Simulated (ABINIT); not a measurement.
# Quasiparticle gap of MgH2 (P4_2/mnm) in ABINIT, part 2 of 3

Aim: the G0W0 gap of MgH2 (P4_2/mnm) on PBE, step by step.

ABINIT 10.8.3; PBE and many-body steps on it, plane waves. Known limits of the many-body steps: not at the basis limit; coarse k mesh.

So far. Step 2 (Ground state): The gap is indirect, with the least direct gap 0.77 eV higher.

### Step 3. Bands along the symmetry lines

Level of this step: DFT, PBE, plane waves, norm-conserving pseudopotentials (ABINIT).

The cheap functional maps the bands first; the places of the edges decide which points the dearer methods must see.

File run.abi:

```
acell 3*1.0 Angstrom
rprim 
  4.516800000000 0.000000000000 0.000000000000
  0.000000000000 4.516800000000 0.000000000000
  0.000000000000 0.000000000000 3.020500000000
ntypat 2
znucl 12 1
natom 6
typat 1 1 2 2 2 2
xred 
  0.000000000000 0.000000000000 0.000000000000
  0.500000000000 0.500000000000 0.500000000000
  0.306000000000 0.306000000000 0.000000000000
  0.194000000000 0.806000000000 0.500000000000
  0.694000000000 0.694000000000 0.000000000000
  0.806000000000 0.194000000000 0.500000000000
pp_dirpath "pseudos"
pseudos "Mg.upf, H.upf"
ecut 38
iscf -2
irdden 1
kptopt 0
nkpt 75
kpt 
  0.00000000 0.00000000 0.00000000
  0.00000000 0.06250000 0.00000000
  0.00000000 0.12500000 0.00000000
  0.00000000 0.18750000 0.00000000
  0.00000000 0.25000000 0.00000000
  0.00000000 0.31250000 0.00000000
  0.00000000 0.37500000 0.00000000
  0.00000000 0.43750000 0.00000000
  0.00000000 0.50000000 0.00000000
  0.06250000 0.50000000 0.00000000
  0.12500000 0.50000000 0.00000000
  0.18750000 0.50000000 0.00000000
  0.25000000 0.50000000 0.00000000
  0.31250000 0.50000000 0.00000000
  0.37500000 0.50000000 0.00000000
  0.43750000 0.50000000 0.00000000
  0.50000000 0.50000000 0.00000000
  0.43750000 0.43750000 0.00000000
  0.37500000 0.37500000 0.00000000
  0.31250000 0.31250000 0.00000000
  0.25000000 0.25000000 0.00000000
  0.18750000 0.18750000 0.00000000
  0.12500000 0.12500000 0.00000000
  0.06250000 0.06250000 0.00000000
  0.00000000 0.00000000 0.00000000
  0.00000000 0.00000000 0.06250000
  0.00000000 0.00000000 0.12500000
  0.00000000 0.00000000 0.18750000
  0.00000000 0.00000000 0.25000000
  0.00000000 0.00000000 0.31250000
  0.00000000 0.00000000 0.37500000
  0.00000000 0.00000000 0.43750000
  0.00000000 0.00000000 0.50000000
  0.00000000 0.06250000 0.50000000
  0.00000000 0.12500000 0.50000000
  0.00000000 0.18750000 0.50000000
  0.00000000 0.25000000 0.50000000
  0.00000000 0.31250000 0.50000000
  0.00000000 0.37500000 0.50000000
  0.00000000 0.43750000 0.50000000
  0.00000000 0.50000000 0.50000000
  0.06250000 0.50000000 0.50000000
  0.12500000 0.50000000 0.50000000
  0.18750000 0.50000000 0.50000000
  0.25000000 0.50000000 0.50000000
  0.31250000 0.50000000 0.50000000
  0.37500000 0.50000000 0.50000000
  0.43750000 0.50000000 0.50000000
  0.50000000 0.50000000 0.50000000
  0.43750000 0.43750000 0.50000000
  0.37500000 0.37500000 0.50000000
  0.31250000 0.31250000 0.50000000
  0.25000000 0.25000000 0.50000000
  0.18750000 0.18750000 0.50000000
  0.12500000 0.12500000 0.50000000
  0.06250000 0.06250000 0.50000000
  0.00000000 0.00000000 0.50000000
  0.00000000 0.50000000 0.00000000
  0.00000000 0.50000000 0.06250000
  0.00000000 0.50000000 0.12500000
  0.00000000 0.50000000 0.18750000
  0.00000000 0.50000000 0.25000000
  0.00000000 0.50000000 0.31250000
  0.00000000 0.50000000 0.37500000
  0.00000000 0.50000000 0.43750000
  0.00000000 0.50000000 0.50000000
  0.50000000 0.50000000 0.00000000
  0.50000000 0.50000000 0.06250000
  0.50000000 0.50000000 0.12500000
  0.50000000 0.50000000 0.18750000
  0.50000000 0.50000000 0.25000000
  0.50000000 0.50000000 0.31250000
  0.50000000 0.50000000 0.37500000
  0.50000000 0.50000000 0.43750000
  0.50000000 0.50000000 0.50000000
istwfk *1
nband 19
nbdbuf 2
tolwfr 1e-08
nstep 40
prtwf 0
prtvol 0
indata_prefix "in"
outdata_prefix "out"
tmpdata_prefix "tmp"
```

On the command line:

```bash
$ OMP_NUM_THREADS=1 mpirun -n 8 abinit run.abi > log
```

Numbers of over 12 decimals in the logs are rounded to 6 here.

Log:

```text
.Version 10.8.3 of ABINIT. v10.8.2 released Aug 2026.

 Symmetries : space group P4_2/m n m (#136); Bravais tP (primitive tetrag.)
[... echo of the input left out ...]
== DATASET  1 ==================================================================
-   mpi_nproc: 8, omp_nthreads: 1 (-1 if OMP is not activated)

--- !DatasetInfo
iteration_state: {dtset: 1, }
dimensions: {natom: 6, nkpt: 75, mband: 19, nsppol: 1, nspinor: 1, nspden: 1, mpw: 4696, }
cutoff_energies: {ecut:  38.0, pawecutdg:  -1.0, }
electrons: {nelect:   2.40000000E+01, charge:   0.00000000E+00, occopt:   1.00000000E+00, tsmear:   1.00000000E-02, }

 Real(R)+Recip(G) space primitive vectors, cartesian coordinates (Bohr,Bohr^-1):
 R(1)=  8.5355150  0.0000000  0.0000000  G(1)=  0.1171575  0.0000000  0.0000000
 R(2)=  0.0000000  8.5355150  0.0000000  G(2)=  0.0000000  0.1171575  0.0000000
 R(3)=  0.0000000  0.0000000  5.7079178  G(3)=  0.0000000  0.0000000  0.1751952
 Unit cell volume ucvol=  4.1585044E+02 bohr^3
 Angles (23,13,12)=  9.00000000E+01  9.00000000E+01  9.00000000E+01 degrees

 getcut: wavevector=  0.0000  0.0000  0.0000  ngfft=  48  48  32
         ecut(hartree)=     38.000   => boxcut(ratio)=   2.02030

--- Pseudopotential description ------------------------------------------------
- Mg Generated using ONCVPSP code by D. R. Hamann
- 12.00000  10.00000  171031                  znucl, zion, pspdat
12 -101130 1 -1 1510                          pspcod,pspxc,lmax,lloc,mmax
     nproj     2     2
  pspatm : epsatm=    9.22893308
         --- l  ekb(1:nproj) -->
             0    2.250005   -0.808630
             1   -6.469357   -2.503313
 pspatm: atomic psp has been read  and splines computed

- H Generated using ONCVPSP code by D. R. Hamann
-  1.00000   1.00000  171031                  znucl, zion, pspdat
12 -101130 1 -1 1166                          pspcod,pspxc,lmax,lloc,mmax
     nproj     2     1
  pspatm : epsatm=    0.36186929
         --- l  ekb(1:nproj) -->
             0   -1.701123   -0.534484
             1   -0.503321
 pspatm: atomic psp has been read  and splines computed

--------------------------------------------------------------------------------

================================================================================
 prteigrs : about to open file out_EIG
 Non-SCF case, kpt    1 (  0.00000  0.00000  0.00000), residuals and eigenvalues=
  1.90E-09  1.82E-09  1.41E-09  5.53E-09  1.66E-09  4.14E-09  1.23E-09  4.50E-09
  5.70E-09  7.48E-10  3.52E-09  2.40E-09  3.38E-09  9.32E-09  3.34E-09  7.57E-09
[...]
-2.6905E+00 -2.6904E+00 -1.4698E+00 -1.4698E+00 -1.4690E+00 -1.4690E+00
 -1.4681E+00 -1.4680E+00 -2.1923E-01 -3.5928E-02 -3.5928E-02 -1.4231E-03
  1.9137E-01  2.0386E-01  3.5151E-01  3.5151E-01  4.1956E-01  4.2899E-01
  4.6543E-01
 Non-SCF case, kpt    2 (  0.00000  0.06250  0.00000), residuals and eigenvalues=
[...]
Non-SCF case, kpt   74 (  0.50000  0.50000  0.43750), residuals and eigenvalues=
[...]
5.3403E-01
 Non-SCF case, kpt   75 (  0.50000  0.50000  0.50000), residuals and eigenvalues=
[...]
-1.4689E+00 -1.4689E+00 -5.3121E-02 -5.3121E-02 -1.7354E-02 -1.7354E-02
  1.5791E-01  1.5791E-01  1.7039E-01  1.7039E-01  4.9203E-01  4.9203E-01
  5.4006E-01

--- !ResultsGS
iteration_state: {dtset: 1, }
comment   : Summary of ground state results
lattice_vectors:
- [  8.5355150,   0.0000000,   0.0000000, ]
- [  0.0000000,   8.5355150,   0.0000000, ]
- [  0.0000000,   0.0000000,   5.7079178, ]
lattice_lengths: [   8.53551,    8.53551,    5.70792, ]
lattice_angles: [ 90.000,  90.000,  90.000, ] # degrees, (23, 13, 12)
lattice_volume:   4.1585044E+02
convergence: {deltae:  0.000E+00, res2:  0.000E+00, residm:  9.977E-09, diffor:  0.000E+00, }
etotal    :  -1.21164268E+02
entropy   :   0.00000000E+00
fermie    :   1.47601763E-02
cartesian_stress_tensor: null
pressure_GPa: null
xred      :
- [  0.0000E+00,   0.0000E+00,   0.0000E+00, Mg]
- [  5.0000E-01,   5.0000E-01,   5.0000E-01, Mg]
- [  3.0600E-01,   3.0600E-01,   0.0000E+00,  H]
- [  1.9400E-01,   8.0600E-01,   5.0000E-01,  H]
- [  6.9400E-01,   6.9400E-01,   0.0000E+00,  H]
- [  8.0600E-01,   1.9400E-01,   5.0000E-01,  H]
cartesian_forces: null
force_length_stats: {min: null, max: null, mean: null, }

 Integrated electronic density in atomic spheres:
 ------------------------------------------------
 Atom  Sphere_radius  Integrated_density
[...]
================================================================================

 ----iterations are completed or convergence reached----

 Mean square residual over all n,k,spin=   38.705E-10; max=  99.769E-10
 reduced coordinates (array xred) for    6 atoms
[...]
cartesian coordinates (angstrom) at end:
    1      0.000000     0.000000     0.000000
    2      2.258400     2.258400     1.510250
    3      1.382141     1.382141     0.000000
    4      0.876259     3.640541     1.510250
    5      3.134659     3.134659     0.000000
    6      3.640541     0.876259     1.510250
 length scales=  1.889726125908  1.889726125908  1.889726125908 bohr
              =  1.000000000000  1.000000000000  1.000000000000 angstroms
 prteigrs : about to open file out_EIG
 Eigenvalues (hartree) for nkpt=  75  k points:
 kpt#   1, nband= 19, wtk=  1.00000, kpt=  0.0000  0.0000  0.0000 (reduced coord)
[...]
kpt#   2, nband= 19, wtk=  1.00000, kpt=  0.0000  0.0625  0.0000 (reduced coord)
[...]
kpt#   3, nband= 19, wtk=  1.00000, kpt=  0.0000  0.1250  0.0000 (reduced coord)
[...]
kpt#  74, nband= 19, wtk=  1.00000, kpt=  0.5000  0.5000  0.4375 (reduced coord)
[...]
0.48732    0.48732    0.53403
 kpt#  75, nband= 19, wtk=  1.00000, kpt=  0.5000  0.5000  0.5000 (reduced coord)
  -2.69036   -2.69036   -1.46959   -1.46959   -1.46930   -1.46930   -1.46891   -1.46891
  -0.05312   -0.05312   -0.01735   -0.01735    0.15791    0.15791    0.17039    0.17039
   0.49203    0.49203    0.54006

== END DATASET(S) ==============================================================
================================================================================

 -outvars: echo values of variables after computation  --------
            nband          19
             nkpt          75
          spgroup         136
 [... the other variables as echoed above ...]

 Calculation completed.
```

Elapsed: 19 s, on 8 MPI ranks of Arm Neoverse N1, shared host; peak memory 0.57 GiB.

This step gave:

```
gap                        : 3.756 eV
k of the valence top       : 0, 0.25, 0
k of the conduction bottom : 0.375, 0.375, 0.5
least direct gap           : 4.523 eV
```

The gap is 3.756 eV, −0.139 eV from the run before at this level.

The electronic bands at the labelled points (eV, zero at the top of the highest filled band):

| point | band 9 | band 10 | band 11 | band 12 | band 13 | band 14 | band 15 | band 16 |
| --- | --- | --- | --- | --- | --- | --- | --- | --- |
| Γ | -6.37 | -1.38 | -1.38 | -0.44 | 4.81 | 5.15 | 9.16 | 9.16 |
| X | -4.76 | -4.76 | -0.45 | -0.45 | 5.38 | 5.38 | 10.13 | 10.13 |
| M | -3.71 | -3.71 | -2.65 | -2.65 | 9.11 | 9.11 | 9.16 | 9.16 |
| Γ | -6.37 | -1.38 | -1.38 | -0.44 | 4.81 | 5.15 | 9.16 | 9.16 |
| Z | -2.96 | -2.96 | -0.02 | -0.02 | 6.29 | 6.29 | 6.86 | 6.86 |
| R | -2.23 | -2.23 | -1.01 | -1.01 | 5.20 | 5.20 | 6.87 | 6.87 |
| A | -1.85 | -1.85 | -0.87 | -0.87 | 3.90 | 3.90 | 4.23 | 4.23 |
| Z | -2.96 | -2.96 | -0.02 | -0.02 | 6.29 | 6.29 | 6.86 | 6.86 |
| jump to X | -4.76 | -4.76 | -0.45 | -0.45 | 5.38 | 5.38 | 10.13 | 10.13 |
| R | -2.23 | -2.23 | -1.01 | -1.01 | 5.20 | 5.20 | 6.87 | 6.87 |
| jump to M | -3.71 | -3.71 | -2.65 | -2.65 | 9.11 | 9.11 | 9.16 | 9.16 |
| A | -1.85 | -1.85 | -0.87 | -0.87 | 3.90 | 3.90 | 4.23 | 4.23 |

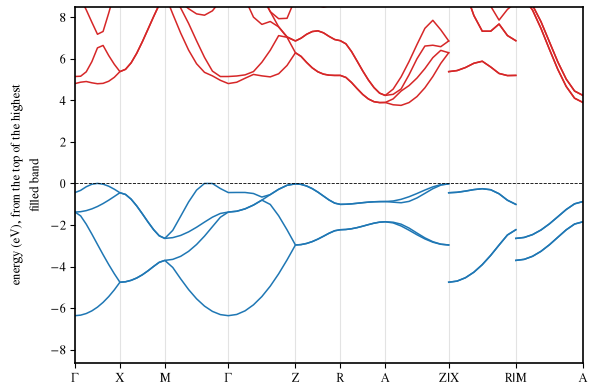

Electronic bands along the path; lines of filled and empty bands in two colours.

### Step 4. Empty states on the mesh, 4×4×4 mesh, 105 bands

The sums over transitions need many empty states on a uniform mesh; this step solves for them.

File run.abi:

```
acell 3*1.0 Angstrom
rprim 
  4.516800000000 0.000000000000 0.000000000000
  0.000000000000 4.516800000000 0.000000000000
  0.000000000000 0.000000000000 3.020500000000
ntypat 2
znucl 12 1
natom 6
typat 1 1 2 2 2 2
xred 
  0.000000000000 0.000000000000 0.000000000000
  0.500000000000 0.500000000000 0.500000000000
  0.306000000000 0.306000000000 0.000000000000
  0.194000000000 0.806000000000 0.500000000000
  0.694000000000 0.694000000000 0.000000000000
  0.806000000000 0.194000000000 0.500000000000
pp_dirpath "pseudos"
pseudos "Mg.upf, H.upf"
ecut 38
ngkpt 4 4 4
nshiftk 1
shiftk 0 0 0
kptopt 1
chksymbreak 0
iscf -2
irdden 1
istwfk *1
nband 105
nbdbuf 8
tolwfr 1e-09
nstep 60
prtvol 0
indata_prefix "in"
outdata_prefix "out"
tmpdata_prefix "tmp"
```

Log:

```text
.Version 10.8.3 of ABINIT. v10.8.2 released Aug 2026.

 Symmetries : space group P4_2/m n m (#136); Bravais tP (primitive tetrag.)
[... echo of the input left out ...]
== DATASET  1 ==================================================================
-   mpi_nproc: 8, omp_nthreads: 1 (-1 if OMP is not activated)

--- !DatasetInfo
iteration_state: {dtset: 1, }
dimensions: {natom: 6, nkpt: 18, mband: 105, nsppol: 1, nspinor: 1, nspden: 1, mpw: 4696, }
cutoff_energies: {ecut:  38.0, pawecutdg:  -1.0, }
electrons: {nelect:   2.40000000E+01, charge:   0.00000000E+00, occopt:   1.00000000E+00, tsmear:   1.00000000E-02, }

 Real(R)+Recip(G) space primitive vectors, cartesian coordinates (Bohr,Bohr^-1):
 R(1)=  8.5355150  0.0000000  0.0000000  G(1)=  0.1171575  0.0000000  0.0000000
 R(2)=  0.0000000  8.5355150  0.0000000  G(2)=  0.0000000  0.1171575  0.0000000
 R(3)=  0.0000000  0.0000000  5.7079178  G(3)=  0.0000000  0.0000000  0.1751952
 Unit cell volume ucvol=  4.1585044E+02 bohr^3
 Angles (23,13,12)=  9.00000000E+01  9.00000000E+01  9.00000000E+01 degrees

 getcut: wavevector=  0.0000  0.0000  0.0000  ngfft=  48  48  32
         ecut(hartree)=     38.000   => boxcut(ratio)=   2.02030

--- Pseudopotential description ------------------------------------------------
- Mg Generated using ONCVPSP code by D. R. Hamann
- 12.00000  10.00000  171031                  znucl, zion, pspdat
12 -101130 1 -1 1510                          pspcod,pspxc,lmax,lloc,mmax
     nproj     2     2
  pspatm : epsatm=    9.22893308
         --- l  ekb(1:nproj) -->
             0    2.250005   -0.808630
             1   -6.469357   -2.503313
 pspatm: atomic psp has been read  and splines computed

- H Generated using ONCVPSP code by D. R. Hamann
-  1.00000   1.00000  171031                  znucl, zion, pspdat
12 -101130 1 -1 1166                          pspcod,pspxc,lmax,lloc,mmax
     nproj     2     1
  pspatm : epsatm=    0.36186929
         --- l  ekb(1:nproj) -->
             0   -1.701123   -0.534484
             1   -0.503321
 pspatm: atomic psp has been read  and splines computed

--------------------------------------------------------------------------------

================================================================================
 prteigrs : about to open file out_EIG
 Non-SCF case, kpt    1 (  0.00000  0.00000  0.00000), residuals and eigenvalues=
  4.99E-10  5.81E-10  1.77E-10  1.39E-10  1.16E-10  2.03E-10  2.36E-10  2.11E-10
  2.23E-10  2.96E-11  3.55E-10  7.09E-10  2.44E-10  6.49E-10  3.41E-11  4.62E-10
  4.46E-10  7.89E-10  2.33E-10  3.80E-11  3.72E-10  9.65E-10  3.03E-10  5.63E-10
[...]
1.85E-05
 -2.6905E+00 -2.6904E+00 -1.4698E+00 -1.4698E+00 -1.4690E+00 -1.4690E+00
 -1.4681E+00 -1.4680E+00 -2.1923E-01 -3.5928E-02 -3.5928E-02 -1.4231E-03
  1.9137E-01  2.0386E-01  3.5151E-01  3.5151E-01  4.1956E-01  4.2899E-01
[...]
2.4617E+00  2.4617E+00  2.4799E+00  2.4933E+00  2.5003E+00  2.5037E+00
  2.5037E+00  2.5094E+00  2.5094E+00  2.5962E+00  2.5962E+00  2.6068E+00
[...]
prteigrs : prtvol=0 or 1, do not print more k-points.

--- !ResultsGS
iteration_state: {dtset: 1, }
comment   : Summary of ground state results
lattice_vectors:
- [  8.5355150,   0.0000000,   0.0000000, ]
- [  0.0000000,   8.5355150,   0.0000000, ]
- [  0.0000000,   0.0000000,   5.7079178, ]
lattice_lengths: [   8.53551,    8.53551,    5.70792, ]
lattice_angles: [ 90.000,  90.000,  90.000, ] # degrees, (23, 13, 12)
lattice_volume:   4.1585044E+02
convergence: {deltae:  0.000E+00, res2:  0.000E+00, residm:  9.956E-10, diffor:  0.000E+00, }
etotal    :  -1.21164268E+02
entropy   :   0.00000000E+00
fermie    :   1.47601763E-02
cartesian_stress_tensor: null
pressure_GPa: null
xred      :
- [  0.0000E+00,   0.0000E+00,   0.0000E+00, Mg]
- [  5.0000E-01,   5.0000E-01,   5.0000E-01, Mg]
- [  3.0600E-01,   3.0600E-01,   0.0000E+00,  H]
- [  1.9400E-01,   8.0600E-01,   5.0000E-01,  H]
- [  6.9400E-01,   6.9400E-01,   0.0000E+00,  H]
- [  8.0600E-01,   1.9400E-01,   5.0000E-01,  H]
cartesian_forces: null
force_length_stats: {min: null, max: null, mean: null, }

 Integrated electronic density in atomic spheres:
 ------------------------------------------------
 Atom  Sphere_radius  Integrated_density
[...]
================================================================================

 ----iterations are completed or convergence reached----

 Mean square residual over all n,k,spin=   35.359E-11; max=  99.564E-11
 reduced coordinates (array xred) for    6 atoms
[...]
0.694000000000      0.694000000000      0.000000000000
       0.806000000000      0.194000000000      0.500000000000

 cartesian coordinates (angstrom) at end:
    1      0.000000     0.000000     0.000000
    2      2.258400     2.258400     1.510250
    3      1.382141     1.382141     0.000000
    4      0.876259     3.640541     1.510250
    5      3.134659     3.134659     0.000000
    6      3.640541     0.876259     1.510250
 length scales=  1.889726125908  1.889726125908  1.889726125908 bohr
              =  1.000000000000  1.000000000000  1.000000000000 angstroms
 prteigrs : about to open file out_EIG
 Eigenvalues (hartree) for nkpt=  18  k points:
 kpt#   1, nband=105, wtk=  0.01563, kpt=  0.0000  0.0000  0.0000 (reduced coord)
[...]
2.37187    2.43689    2.46175    2.46175    2.47988    2.49335    2.50026    2.50371
   2.50371    2.50938    2.50938    2.59618    2.59622    2.60682    2.61692    2.61997
   2.63346
 prteigrs : prtvol=0 or 1, do not print more k-points.

== END DATASET(S) ==============================================================
================================================================================

 -outvars: echo values of variables after computation  --------
            nband         105
             nkpt          18
          spgroup         136
 [... the other variables as echoed above ...]

 Calculation completed.
```

The job ended after 61 s (8 MPI ranks; peak memory 0.63 GiB; 8.1 min of CPU time).

Numbers from this step:

```yaml
gap: 3.895 eV
k_of_the_valence_top: 0.25, 0, 0
k_of_the_conduction_bottom: 0.5, 0.5, 0.5
least_direct_gap: 4.666 eV
k_points_computed: 18
lowest_point_of_the_top_converged_band_above_the_valence_top: 62.7255 eV
```

On this mesh the gap is 3.895 eV.

(Part 2 of 3 ends here.)

[Paths, hosts, dates, memory and timing lines, banners, echoed tables and standing remarks are left out of the program output.]

[Logs are printed without paths, hosts, clocks, repeated set-up lines and the standing remarks that a program may print on its own settings, such as how far it seeks lower states.]

[Runs of the session that timed out or met a known fault of the program may be left out.]

[Hosts, paths, dates, database ids (printed as entryN), source tags and the programs' standing remarks are cut or masked in the printed files.]

[G0W0 gaps are taken among the corrected bands and points alone; a level outside them can change the order at an edge.]

[Where the unnamed code stands beside ABINIT at settings called matched, ABINIT's density can come from a denser mesh and the files from another edition; pairs whose starting gaps differed by over 0.03 eV were left out, so agreement reads better than it is.]
